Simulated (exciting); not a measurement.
Consider NbAgO3, space group Pm-3m.

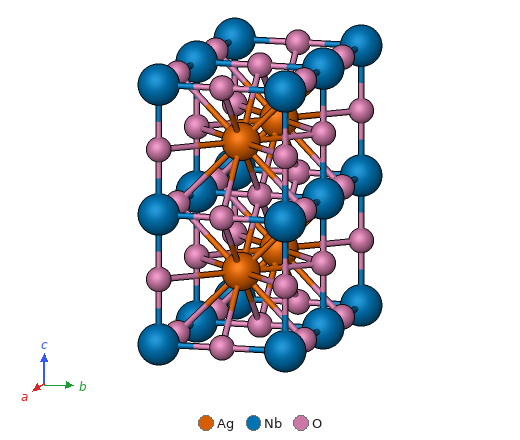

The structure (silver orange, niobium blue, oxygen pink). 2×1×2 cells are drawn. Some periodic images of atoms are drawn too.

```cif
data_structure
_symmetry_space_group_name_H-M 'P 1'
_symmetry_Int_Tables_number 1
_cell_length_a 4.0240
_cell_length_b 4.0240
_cell_length_c 4.0240
_cell_angle_alpha 90.000
_cell_angle_beta 90.000
_cell_angle_gamma 90.000
_cell_volume 65.16
loop_
_atom_site_label
_atom_site_type_symbol
_atom_site_fract_x
_atom_site_fract_y
_atom_site_fract_z
_atom_site_occupancy
Ag1 Ag 0.50000 0.50000 0.50000 1
Nb2 Nb 0.00000 0.00000 0.00000 1
O3 O 0.00000 0.00000 0.50000 1
O4 O 0.00000 0.50000 0.00000 1
O5 O 0.50000 0.00000 0.00000 1
```

Absorber: atom 2, with 6 O at 2.01 Å (octahedral, site symmetry m-3m). Method: exciting, all-electron LAPW+lo, LDA, exchange and screened direct term (singlet BSE), 4×4×4 shifted k points, 29 conduction bands, |G+q| up to 3 bohr⁻¹ (2 in the exchange term), full RPA screening with nempty = 54, Lorentzian half width 0.83 eV.

Q: Predict the Nb L₃ near-edge structure at this level.

Bound core exciton? Yes on this mesh: the first bright state (over 5 % of the brightest) lies at -1.44 eV from the Kohn–Sham onset and at -1.63 eV from the lowest bare transition of its own mesh. Maxima (height): -1.4 eV (1.00), 1.7 eV (0.81) and 17.3 eV (0.10).

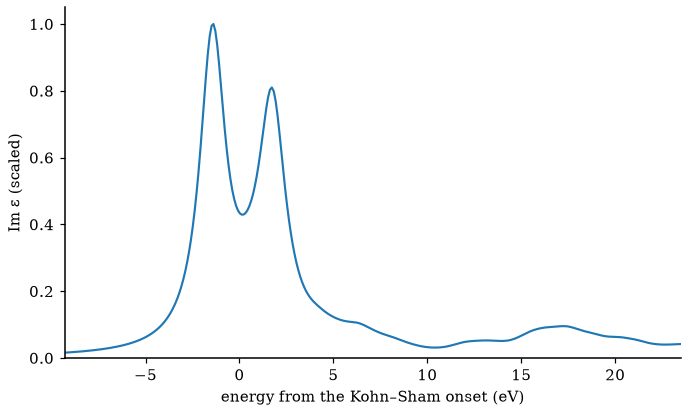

Energy from the Kohn–Sham onset, core level to the lowest empty state found on the meshes used; Im ε in relative units.

A mesh of 64 points doesn't converge binding energies, and fine structure above the first lines is partly noise of the mesh. Exchange and the short-range direct term aren't converged in the kernel cutoff. The zero comes from the unshifted 4×4×4 ground-state mesh; it is exact only where the band minimum lies on that mesh. The conduction states carry no spin here, so the exchange coupling to the spinor core hole is only partly held. This core level is treated alone, with no coupling to its spin–orbit partner. The structure is a Materials Project entry, computed there, and may be a hypothetical form.

Wall times in the study that this comes from, which may hold more runs than are used here (exciting, LDA, LAPW, NbAgO3, 5 atoms, k-mesh 4×4×4), all on 2 MPI ranks of Arm Neoverse V2, shared host:

| run | empty bands | runs | wall time |
| --- | --- | --- | --- |
| SCF | – | 2 | 74 to 75 s each |
| core-level BSE | 29 | 1 | 36 min |

Each time is that of one step. Some steps read the files of earlier runs, which need not all be listed here.

[Banner, clock and machine lines of the logs are left out without a mark of their own.]

[Logs are printed without paths, hosts, clocks, repeated set-up lines and the standing remarks that a program may print on its own settings, such as how far it seeks lower states.]

[Hosts, paths, dates, database ids (printed as entryN), source tags and the programs' standing remarks are cut or masked in the printed files.]
